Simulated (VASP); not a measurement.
# Core-hole spectrum of CdS (Hawleyite), part 2 of 2

Wanted: the near-edge structure of CdS (Hawleyite). The cell has space group F-43m. The start is a cell from a database of measured crystal structures.

VASP 6.6.1, plane waves and PAW; the level of theory is named at each step.

So far. Step 3 (K edge, Wyckoff site S c, full hole): The smoothed xx curve reaches a tenth of its top at about 2408 eV.

### 4. K edge, Wyckoff site S c, no hole

This step: supercell core-hole method, PBE, no hole; plane waves and PAW (S, Cd, S) (VASP 6.6.1).

With CLZ = 0 the final states feel no hole, which shows what the hole does. NBANDS covers the range above the edge.

File INCAR:

```
SYSTEM = CdS
PREC = Accurate
ENCUT = 400
EDIFF = 1E-06
NELM = 100
ISMEAR = 0
SIGMA = 0.05
LREAL = .FALSE.
ALGO = Normal
GGA = PE
NBANDS = 152
LWAVE = .FALSE.
LCHARG = .FALSE.
KPAR = 8
ICORELEVEL = 2
CLNT = 1
CLN = 1
CLL = 0
CLZ = 0
CH_LSPEC = .TRUE.
CH_NEDOS = 1500
CH_SIGMA = 1
```

File POSCAR:

```
CdS
1.0
    0.0000000000     -5.8330000000      0.0000000000
   -5.8330000000      0.0000000000      0.0000000000
    0.0000000000      0.0000000000     -5.8330000000
S Cd S
1 4 3
Direct
    0.7500000000      0.2500000000      0.7500000000
    0.5000000000      0.0000000000      0.5000000000
    0.0000000000      0.5000000000      0.5000000000
    0.5000000000      0.5000000000      0.0000000000
    0.0000000000      0.0000000000      0.0000000000
    0.2500000000      0.7500000000      0.7500000000
    0.7500000000      0.7500000000      0.2500000000
    0.2500000000      0.2500000000      0.2500000000
```

File KPOINTS:

```
Automatic mesh
0
Gamma
4 4 4
0 0 0
```

PAW data sets: S, Cd and S (PBE family, release 64).

On the command line:

```
mpirun -np 8 vasp_std
```

What it wrote:

```text
[... set-up lines as in an earlier step ...]
 entering main loop
       N       E                     dE             d eps       ncg     rms          rms(c)
DAV:   1     0.597300821011E+03    0.59730E+03   -0.22350E+04  3072   0.355E+02
DAV:   2     0.161551432590E+02   -0.58115E+03   -0.49773E+03  3480   0.138E+02
DAV:   3    -0.263065959257E+02   -0.42462E+02   -0.41563E+02  3560   0.414E+01
DAV:   4    -0.266531947595E+02   -0.34660E+00   -0.34636E+00  3472   0.387E+00
DAV:   5    -0.266546139018E+02   -0.14191E-02   -0.14191E-02  3536   0.218E-01    0.163E+01
DAV:   6    -0.245609988064E+02    0.20936E+01   -0.27536E-01  4152   0.484E+00    0.128E+01
DAV:   7    -0.244696065268E+02    0.91392E-01   -0.35754E-01  3536   0.115E+00    0.585E+00
DAV:   8    -0.244695337707E+02    0.72756E-04   -0.52459E-02  3424   0.730E-01    0.703E-01
DAV:   9    -0.244693388792E+02    0.19489E-03   -0.32616E-03  3464   0.237E-01    0.220E-01
DAV:  10    -0.244697256495E+02   -0.38677E-03   -0.54591E-04  3408   0.695E-02    0.146E-01
DAV:  11    -0.244699904065E+02   -0.26476E-03   -0.21449E-04  3368   0.277E-02    0.981E-02
DAV:  12    -0.244699852122E+02    0.51943E-05   -0.56620E-06  3504   0.552E-03    0.188E-02
DAV:  13    -0.244699908384E+02   -0.56262E-05   -0.40057E-06  3288   0.348E-03    0.728E-03
DAV:  14    -0.244699907758E+02    0.62571E-07   -0.15242E-07  3176   0.760E-04
   1 F= -.24469991E+02 E0= -.24469991E+02  d E =-.405095E-26
 Starting Core_Hole_Spec
 Ending Core_Hole_Spec
```

It took 21 s on 8 MPI ranks of Intel Xeon 6975P-C (Granite Rapids), shared host; peak memory 2.7 GiB; 2.6 min of CPU time.

Parts of OUTCAR (step 4):

```text
 Found     10 irreducible k-points:

   NELECT =      72.0000    total number of electrons

 the core state eigenenergies are
   1-  1s  -2397.0719  2s   -203.1627  2p   -147.9330
   2-  1s -26513.6614  2s  -3930.8376  2p  -3526.0900  3s   -727.7515  3p   -595.0405
       3d   -387.4869  4s   -100.0099  4p    -61.0789
   3-  1s -26513.6614  2s  -3930.8376  2p  -3526.0900  3s   -727.7515  3p   -595.0405
       3d   -387.4869  4s   -100.0099  4p    -61.0789
   4-  1s -26513.6614  2s  -3930.8376  2p  -3526.0900  3s   -727.7515  3p   -595.0405
       3d   -387.4869  4s   -100.0099  4p    -61.0789
   5-  1s -26513.6614  2s  -3930.8376  2p  -3526.0900  3s   -727.7515  3p   -595.0405
       3d   -387.4869  4s   -100.0099  4p    -61.0789
   6-  1s  -2397.0719  2s   -203.1627  2p   -147.9330
   7-  1s  -2397.0719  2s   -203.1627  2p   -147.9330
   8-  1s  -2397.0719  2s   -203.1627  2p   -147.9330

 E-fermi :   1.6841

 k-point     1 :       0.0000    0.0000    0.0000
  band No.  band energies     occupation
    ...
     32      -0.5640      2.00000
     33      -0.5640      2.00000
     34       1.3162      2.00000
     35       1.3162      2.00000
     36       1.3162      2.00000
     37       2.4632      0.00000
     38       4.8672      0.00000
     39       4.8672      0.00000
     40       4.8672      0.00000
     41       5.6663      0.00000
    ...

 k-point     2 :       0.2500    0.0000    0.0000
  band No.  band energies     occupation
    ...
     32      -0.3224      2.00000
     33      -0.3224      2.00000
     34       0.2921      2.00000
     35       0.9898      2.00000
     36       0.9898      2.00000
     37       3.6003      0.00000
     38       5.0771      0.00000
     39       5.5770      0.00000
     40       5.5770      0.00000
     41       5.7312      0.00000
    ...

  Total        3.4648670      3.4648670      3.4648670      0.0000000     -0.0000000      0.0000000
  in kB       27.9718522     27.9718522     27.9718522      0.0000000     -0.0000000      0.0000000
  external PRESSURE =      27.9718522 kB  Pullay stress =       0.0000000 kB

 POSITION                                       TOTAL-FORCE (eV/Angst)
 -----------------------------------------------------------------------------------
     -1.45825     -4.37475     -4.37475         0.000000     -0.000000      0.000000
      0.00000     -2.91650     -2.91650        -0.000000     -0.000000     -0.000000
     -2.91650      0.00000     -2.91650         0.000000      0.000000     -0.000000
     -2.91650     -2.91650      0.00000         0.000000     -0.000000      0.000000
      0.00000      0.00000      0.00000        -0.000000      0.000000      0.000000
     -4.37475     -1.45825     -4.37475         0.000000     -0.000000      0.000000
     -4.37475     -4.37475     -1.45825         0.000000     -0.000000      0.000000
     -1.45825     -1.45825     -1.45825         0.000000     -0.000000      0.000000
 -----------------------------------------------------------------------------------
    total drift:                                0.000000      0.000000      0.000000

  FREE ENERGIE OF THE ION-ELECTRON SYSTEM (eV)
  ---------------------------------------------------
  free  energy   TOTEN  =       -24.4699907758 eV

  energy  without entropy=      -24.4699907758  energy(sigma->0) =      -24.46999078

[... 9 parts as in an earlier step ...]

[... 4 further parts left out ...]
```

Numbers from this step:

```
free energy (TOTEN) : -24.47 eV
Fermi energy        : 1.684 eV
pressure            : 2.797 GPa
```

The imaginary dielectric function times 10^5, xx has structure finer than the step of the table below, so its rows give means over 2.5 eV, whole bins alone (the curve runs from 2405 to 2450 eV). Peaks (eV: height): 2414.53: 0.743, 2423.55: 0.579, 2434.18: 0.549, 2440.20: 0.490.

Smoothed further by a Gaussian, to a width of roughly 2 to 2.4 eV in all; heights scale with one over the cell volume; the energy axis is the program's own, and the fall at its high end is where NBANDS ends. Table of imaginary dielectric function times 10^5, xx by photon energy; means over each step:

```csv
photon energy (eV),"imaginary dielectric function times 10^5, xx"
2407.5,0.0135
2410.0,0.286
2412.5,0.708
2415.0,0.716
2417.5,0.452
2420.0,0.268
2422.5,0.515
2425.0,0.483
2427.5,0.295
2430.0,0.330
2432.5,0.399
2435.0,0.523
2437.5,0.399
2440.0,0.472
2442.5,0.363
2445.0,0.0597
2447.5,3.5e-4
```

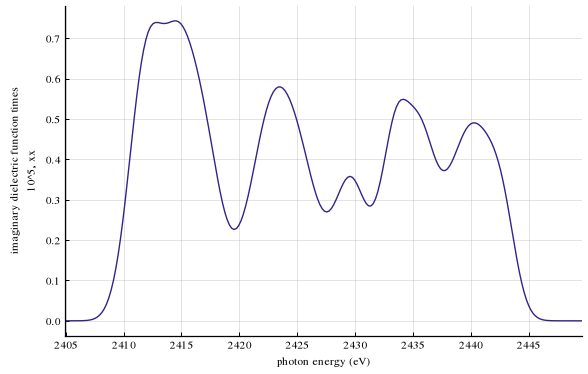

Imaginary dielectric function times 10^5, xx, plotted against photon energy.

The smoothed xx curve reaches a tenth of its top at about 2409 eV.

### 5. Summary

This step: supercell core-hole method, PBE; plane waves and PAW (VASP 6.6.1).

This step runs nothing: it gathers the runs above.

Core-hole runs:

```csv
site,hole,cost (core minutes)
S c,full hole,3.07
S c,no hole,2.8
```

### 6. Outcome

* K edge of S c, full hole: xx reaches a tenth of its top at 2408.3 eV on the program's axis; share within the next 5 eV of the next 20 eV: 30 %
* K edge of S c, no hole: xx reaches a tenth of its top at 2408.9 eV on the program's axis; share within the next 5 eV of the next 20 eV: 28 %

The S K edge, for light polarised along x, reaches a tenth of its top at 2408.3 eV on the program's axis. That mark passes over any weaker pre-edge, and only dipole transitions enter. In the charged run (full hole) weight just under or at the onset may be a state bound to the hole or the highest filled band counted as a final state; this wasn't checked, so onset and share of that run are in doubt. Share of the first 20 eV of absorption that lies within 5 eV of the onset: 28 % with no hole and 30 % with full hole. The hole draws weight to the edge. One site of the element was run (Wyckoff letter c). With 8 atoms and a 4×4×4 mesh the peak shapes still carry the imprint of the mesh, and the holes are close enough to feel one another. The fall at the high end is where NBANDS ends. The other core electrons stay frozen, so neither the program's energy axis nor the change of TOTEN is an excitation energy; spectra are aligned at the onset when set beside measurement. Not tabulated here, as repeats of values shown or as unfit to read for their mesh, reference level or band range: gaps (K edge, supercell without a hole); pressures of a box with vacuum or a charge (K edge); core levels (K edge).

[Lines on the potential files, build, host, timing and source positions are cut from VASP's logs without a mark.]

[Logs are printed without paths, hosts, clocks, repeated set-up lines and the standing remarks that a program may print on its own settings, such as how far it seeks lower states.]

[Hosts, paths, dates, database ids (printed as entryN), source tags and the programs' standing remarks are cut or masked in the printed files.]
